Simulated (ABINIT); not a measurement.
## Optical-spectrum calculation, with input and output: InBi (part 1 of 2)

- system: InBi (4 atoms in the cell)
- method: Kohn-Sham DFT of a periodic cell, LDA, PseudoDojo NC SR LDA v0.4.1 standard, no spin polarisation (ABINIT 10.8.3)

The structure derives from an entry of the Crystallography Open Database.

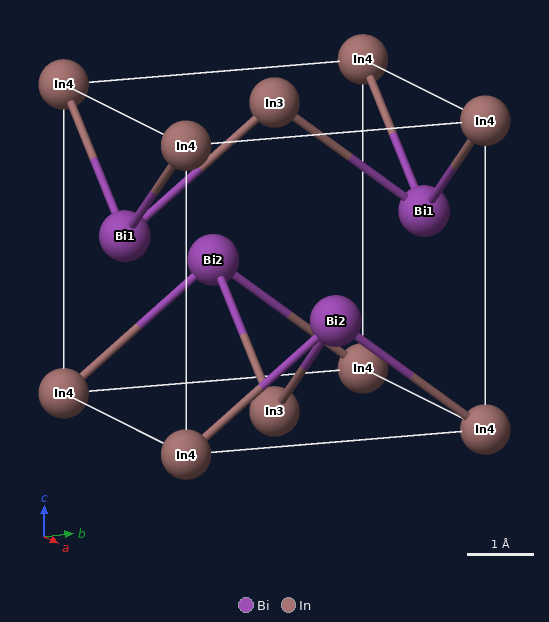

**Figure 1.** The structure as given in the input (ball-and-stick view of the cell of the calculation, seen slightly off an axis; atoms are numbered from 1 in the order of the input). An atom can appear more than once, as a periodic image.

Input
```
ndtset 3

pp_dirpath "./"
pseudos "Bi.upf, In.upf"

acell 9.3709628794 9.3709628794 9.1455185527
rprim
     1.0000000000     0.0000000000     0.0000000000
     0.0000000000     1.0000000000     0.0000000000
     0.0000000000     0.0000000000     1.0000000000
ntypat 2
znucl 83 49
natom 4
typat 1 1 2 2
xred
            1/2            0.0   0.6082000000
            0.0            1/2   0.3918000000
            1/2            1/2            0.0
            0.0            0.0            0.0

ecut 35.0

ngkpt 8 8 8
nshiftk 1
shiftk 0.5 0.5 0.5
istwfk *1

ixc 7

occopt 7
tsmear 0.2 eV

nstep 80

iomode 3
prteig 0
prtebands 0

nband1 34
tolvrs1 1.0e-12
prtden1 1
prtwf1 0
kptopt1 1

iscf2 -3
getden2 1
nband2 44
nbdbuf2 4
tolwfr2 1.0e-12
nstep2 120
prtden2 0
kptopt2 1

optdriver3 8
wfk_task3 "wfk_optics_fullbz"
getwfk3 2
nband3 40
kptopt3 1
prtevk3 1
inclvkb3 2
```

File optic.abi
```
&FILES
 ddkfile_1 = 'runo_DS3_1_EVK.nc',
 ddkfile_2 = 'runo_DS3_2_EVK.nc',
 ddkfile_3 = 'runo_DS3_3_EVK.nc',
 wfkfile = 'runo_DS3_WFK.nc'
/
&PARAMETERS
 broadening = 0.001837,
 domega = 0.002,
 maxomega = 0.8,
 scissor = 0.000000,
 tolerance = 0.002
/
&COMPUTATIONS
 num_lin_comp = 2,
 lin_comp = 11,33,
 num_nonlin_comp = 0
/
```

Command:
```bash
mpirun --bind-to none -np 4 abinit run.abi > log 2>&1
optic optic.abi > optic.log 2>&1
```

Output
```
.Version 10.8.3 of ABINIT
 DATASET    1 : space group P4/n m m (#129); Bravais tP (primitive tetrag.)
================================================================================
 Values of the parameters that define the memory need for DATASET  1.
     intxc =       0    ionmov =       0      iscf =       7    lmnmax =       6
     lnmax =       6     mgfft =      50  mpssoang =       3    mqgrid =    3001
     natom =       4  nloc_mem =       1    nspden =       1   nspinor =       1
    nsppol =       1      nsym =      16    n1xccc =    2501    ntypat =       2
    occopt =       7   xclevel =       1
       mpw =        7986          nfft =      125000          nkpt =          40
================================================================================
================================================================================

 DATASET    2 : space group P4/n m m (#129); Bravais tP (primitive tetrag.)
================================================================================
 Values of the parameters that define the memory need for DATASET  2.
     intxc =       0    ionmov =       0      iscf =      -3    lmnmax =       6
     lnmax =       6     mgfft =      50  mpssoang =       3    mqgrid =    3001
     natom =       4  nloc_mem =       1    nspden =       1   nspinor =       1
    nsppol =       1      nsym =      16    n1xccc =    2501    ntypat =       2
    occopt =       7   xclevel =       1
       mpw =        7986          nfft =      125000          nkpt =          40
================================================================================
================================================================================

 DATASET    3 : space group P4/n m m (#129); Bravais tP (primitive tetrag.)
================================================================================
 Values of the parameters that define the memory need for DATASET  3.
     intxc =       0    ionmov =       0      iscf =       7    lmnmax =       6
     lnmax =       6     mgfft =      50  mpssoang =       3    mqgrid =    3001
     natom =       4  nloc_mem =       1    nspden =       1   nspinor =       1
    nsppol =       1      nsym =      16    n1xccc =    2501    ntypat =       2
    occopt =       7   xclevel =       1
       mpw =        7986          nfft =      125000          nkpt =          40
================================================================================
================================================================================

--------------------------------------------------------------------------------
------------- Echo of variables that govern the present computation ------------
--------------------------------------------------------------------------------
 -outvars: echo values of preprocessed input variables --------
            acell      9.3709628794E+00  9.3709628794E+00  9.1455185527E+00 Bohr
              amu      2.08980370E+02  1.14820000E+02
             ecut      3.50000000E+01 Hartree
           getden1          0
           getden2          1
           getden3          0
           getwfk1          0
           getwfk2          0
           getwfk3          2
             iscf1          7
             iscf2         -3
             iscf3          7
              ixc           7
           jdtset        1    2    3
         kptrlatt        8    0    0      0    8    0      0    0    8
          kptrlen      7.31641484E+01
            natom           4
            nband1         34
            nband2         44
            nband3         40
           nbdbuf1          0
           nbdbuf2          4
           nbdbuf3          0
           ndtset           3
            ngfft          50      50      50
             nkpt          40
            nstep1         80
            nstep2        120
            nstep3         80
             nsym          16
           ntypat           2
           occopt           7
        optdriver1          0
        optdriver2          0
        optdriver3          8
           prtden1          1
           prtden2          0
           prtden3          1
        prtebands           0
           prteig           0
           prtevk1          0
           prtevk2          0
           prtevk3          1
            prtwf1          0
            prtwf2          1
            prtwf3          1
           shiftk      5.00000000E-01  5.00000000E-01  5.00000000E-01
          spgroup         129
           tolvrs1     1.00000000E-12
           tolvrs2     0.00000000E+00
           tolvrs3     0.00000000E+00
           tolwfr1     0.00000000E+00
           tolwfr2     1.00000000E-12
           tolwfr3     0.00000000E+00
           tsmear      7.34986444E-03 Hartree
            typat      1  1  2  2
         wfk_task1          0
         wfk_task2          0
         wfk_task3          7
           xangst      2.4794499983E+00  0.0000000000E+00  2.9434447180E+00
                       0.0000000000E+00  2.4794499983E+00  1.8961552787E+00
                       2.4794499983E+00  2.4794499983E+00  0.0000000000E+00
                       0.0000000000E+00  0.0000000000E+00  0.0000000000E+00
            xcart      4.6854814397E+00  0.0000000000E+00  5.5623043838E+00
                       0.0000000000E+00  4.6854814397E+00  3.5832141689E+00
                       4.6854814397E+00  4.6854814397E+00  0.0000000000E+00
                       0.0000000000E+00  0.0000000000E+00  0.0000000000E+00
             xred      5.0000000000E-01  0.0000000000E+00  6.0820000000E-01
                       0.0000000000E+00  5.0000000000E-01  3.9180000000E-01
                       5.0000000000E-01  5.0000000000E-01  0.0000000000E+00
                       0.0000000000E+00  0.0000000000E+00  0.0000000000E+00
            znucl       83.00000   49.00000

================================================================================

 chkinp: Checking input parameters for consistency, jdtset=   1.

 chkinp: Checking input parameters for consistency, jdtset=   2.

 chkinp: Checking input parameters for consistency, jdtset=   3.

================================================================================
== DATASET  1 ==================================================================

--- !DatasetInfo
iteration_state: {dtset: 1, }
dimensions: {natom: 4, nkpt: 40, mband: 34, nsppol: 1, nspinor: 1, nspden: 1, mpw: 7986, }
cutoff_energies: {ecut:  35.0, pawecutdg:  -1.0, }
electrons: {nelect:   5.60000000E+01, charge:   0.00000000E+00, occopt:   7.00000000E+00, tsmear:   7.34986444E-03, }
meta: {optdriver: 0, ionmov: 0, optcell: 0, iscf: 7, paral_kgb: 0, }
...

 Exchange-correlation functional for the present dataset will be:
  LDA: Perdew-Wang 92 LSD fit to Ceperley-Alder data - ixc=7
  J.P.Perdew and Y.Wang, PRB 45, 13244 (1992)

 Real(R)+Recip(G) space primitive vectors, cartesian coordinates (Bohr,Bohr^-1):
 R(1)=  9.3709629  0.0000000  0.0000000  G(1)=  0.1067126  0.0000000  0.0000000
 R(2)=  0.0000000  9.3709629  0.0000000  G(2)=  0.0000000  0.1067126  0.0000000
 R(3)=  0.0000000  0.0000000  9.1455186  G(3)=  0.0000000  0.0000000  0.1093432
 Unit cell volume ucvol=  8.0311321E+02 bohr^3
 Angles (23,13,12)=  9.00000000E+01  9.00000000E+01  9.00000000E+01 degrees

 getcut: wavevector=  0.0000  0.0000  0.0000  ngfft=  50  50  50
         ecut(hartree)=     35.000   => boxcut(ratio)=   2.00349

--- Pseudopotential description ------------------------------------------------
- pspini: atom type   1  psp file is ./Bi.upf
  83.00000  15.00000  180309                  znucl, zion, pspdat
12 -1012 2 -1 1454                            pspcod,pspxc,lmax,lloc,mmax
     nproj     2     2     2

- pspini: atom type   2  psp file is ./In.upf
  49.00000  13.00000  180309                  znucl, zion, pspdat
12 -1012 2 -1 1894                            pspcod,pspxc,lmax,lloc,mmax
     nproj     2     2     2

   7.61042622E+03                                ecore*ucvol(ha*bohr**3)
--------------------------------------------------------------------------------

================================================================================

--- !BeginCycle
iteration_state: {dtset: 1, }
solver: {iscf: 7, nstep: 80, nline: 4, wfoptalg: 0, }
tolerances: {tolvrs: 1.00E-12, }
...

     iter   Etot(hartree)      deltaE(h)  residm     vres2
 ETOT  1  -294.94185651162    -2.949E+02 4.694E-01 1.170E+02
 ETOT  2  -296.31182522921    -1.370E+00 3.040E-02 1.288E+02
 ETOT  3  -296.33586706862    -2.404E-02 4.880E-03 1.659E+01
 ETOT  4  -296.33879083116    -2.924E-03 7.276E-03 5.066E-01
 ETOT  5  -296.33889795686    -1.071E-04 1.030E-02 1.617E-02
 ETOT  6  -296.33890073942    -2.783E-06 2.639E-03 8.993E-04
 ETOT  7  -296.33890093129    -1.919E-07 5.335E-04 3.307E-06
 ETOT  8  -296.33890093220    -9.111E-10 1.491E-04 3.891E-07
 ETOT  9  -296.33890093228    -8.231E-11 9.194E-05 2.710E-08
 ETOT 10  -296.33890093230    -1.546E-11 7.288E-05 2.640E-10
 ETOT 11  -296.33890093230     1.819E-12 5.390E-05 9.498E-12
 ETOT 12  -296.33890093229     2.842E-12 4.009E-05 2.643E-12
 ETOT 13  -296.33890093229     2.046E-12 6.689E-05 1.001E-14

 At SCF step   13       vres2   =  1.00E-14 < tolvrs=  1.00E-12 =>converged.

 Cartesian components of stress tensor (hartree/bohr^3)
  sigma(1 1)=  8.62980567E-05  sigma(3 2)=  0.00000000E+00
  sigma(2 2)=  8.62980567E-05  sigma(3 1)=  0.00000000E+00
  sigma(3 3)=  5.62451783E-05  sigma(2 1)=  0.00000000E+00

--- !ResultsGS
iteration_state: {dtset: 1, }
comment   : Summary of ground state results
lattice_vectors:
- [  9.3709629,   0.0000000,   0.0000000, ]
- [  0.0000000,   9.3709629,   0.0000000, ]
- [  0.0000000,   0.0000000,   9.1455186, ]
lattice_lengths: [   9.37096,    9.37096,    9.14552, ]
lattice_angles: [ 90.000,  90.000,  90.000, ] # degrees, (23, 13, 12)
lattice_volume:   8.0311321E+02
convergence: {deltae:  2.046E-12, res2:  1.001E-14, residm:  6.689E-05, diffor: null, }
etotal    :  -2.96338901E+02
entropy   :   0.00000000E+00
fermie    :   2.03272896E-01
cartesian_stress_tensor: # hartree/bohr^3
- [  8.62980567E-05,   0.00000000E+00,   0.00000000E+00, ]
- [  0.00000000E+00,   8.62980567E-05,   0.00000000E+00, ]
- [  0.00000000E+00,   0.00000000E+00,   5.62451783E-05, ]
pressure_GPa:  -2.2442E+00
xred      :
- [  5.0000E-01,   0.0000E+00,   6.0820E-01, Bi]
- [  0.0000E+00,   5.0000E-01,   3.9180E-01, Bi]
- [  5.0000E-01,   5.0000E-01,   0.0000E+00, In]
- [  0.0000E+00,   0.0000E+00,   0.0000E+00, In]
cartesian_forces: # hartree/bohr
- [ -2.95950283E-31,  -0.00000000E+00,   1.78708872E-03, ]
- [  9.86500945E-32,  -0.00000000E+00,  -1.78708872E-03, ]
- [  9.86500945E-32,  -0.00000000E+00,  -0.00000000E+00, ]
- [  9.86500945E-32,  -0.00000000E+00,  -0.00000000E+00, ]
force_length_stats: {min:   9.86500945E-32, max:   1.78708872E-03, mean:   8.93544360E-04, }
...

 Integrated electronic density in atomic spheres:
 ------------------------------------------------
 Atom  Sphere_radius  Integrated_density
    1        2.00000         10.74112874
    2        2.00000         10.74112874
    3        2.00000          9.90264073
    4        2.00000          9.90264073
================================================================================

 ----iterations are completed or convergence reached----

 Mean square residual over all n,k,spin=   13.371E-08; max=  66.893E-06
 reduced coordinates (array xred) for    4 atoms
       0.500000000000      0.000000000000      0.608200000000
       0.000000000000      0.500000000000      0.391800000000
       0.500000000000      0.500000000000      0.000000000000
       0.000000000000      0.000000000000      0.000000000000
 rms dE/dt=  6.6724E-03; max dE/dt=  1.6344E-02; dE/dt below (all hartree)
    1       0.000000000000      0.000000000000     -0.016343853047
    2       0.000000000000      0.000000000000      0.016343853047
    3       0.000000000000      0.000000000000      0.000000000000
    4       0.000000000000      0.000000000000      0.000000000000
```
